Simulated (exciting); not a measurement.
# The I L₃ edge of CuI from the Bethe–Salpeter equation

Marshite (CuI) (space group F4̄3m, No. 216), with a = 6.063 Å. The absorbing I atom has four Cu at 2.63 Å as nearest neighbours. The I L₃ edge comes from the Bethe–Salpeter equation on PBE bands in exciting, an all-electron program, with 21 empty bands on 4 × 4 × 4 k-points and a Lorentzian half width of 1.54 eV. The legend names which part of the interaction between the excited electron and the core hole is kept.

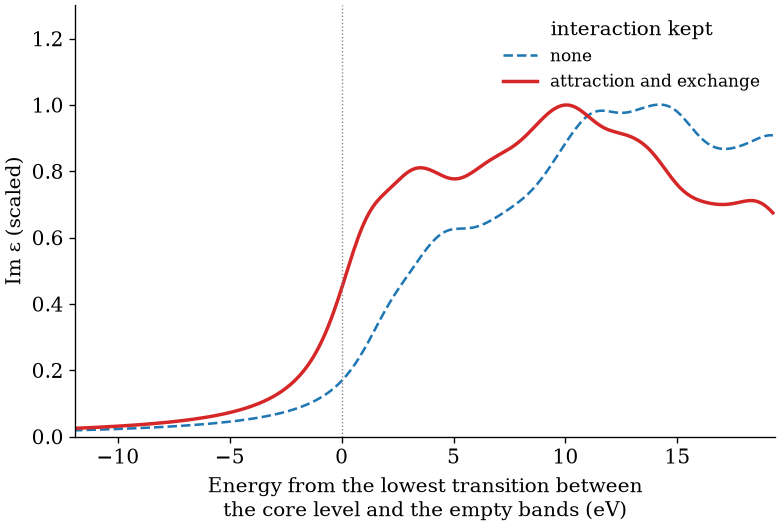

In the range drawn the curve without any interaction is highest at 11.6 and 14.2 eV, the one with the full interaction at 10.0 eV. Of the absorption drawn, the part below 3 eV rises from 11 to 19 %: the attraction between the electron and the hole moves weight down. The first bright line lies within 0.1 eV of the plot's zero. On 64 k-points such energies aren't converged. Leaving out the exchange part of the interaction changes the curve by at most 1 % of its height. Fine structure above the first lines is partly a ripple of the mesh. Absolute edge energies aren't given, since Kohn–Sham levels miss them by far.

Unless a measurement is named, the values are calculated.

Measured cost of this study's runs, whether or not they are used above (exciting, PBE, LAPW, CuI, 2 atoms, k-mesh 4×4×4), on shared hosts:

| run | empty bands | hardware | runs | wall time |
| --- | --- | --- | --- | --- |
| SCF | – | 4 MPI ranks of Arm Neoverse V1 | 2 | 16 to 18 s each |
| core-level BSE | 21 | 4 MPI ranks of Arm Neoverse V1 | 1 | 10 min |
| independent-particle core spectrum, from stored matrix elements | 21 | 4 threads of Arm Neoverse V1 | 1 | 1.5 s |
| core-level BSE without exchange, from stored matrix elements | 21 | 4 threads of Arm Neoverse V1 | 1 | 90 s |

Each time is that of one step. Some steps read the files of earlier runs, which need not all be listed here.
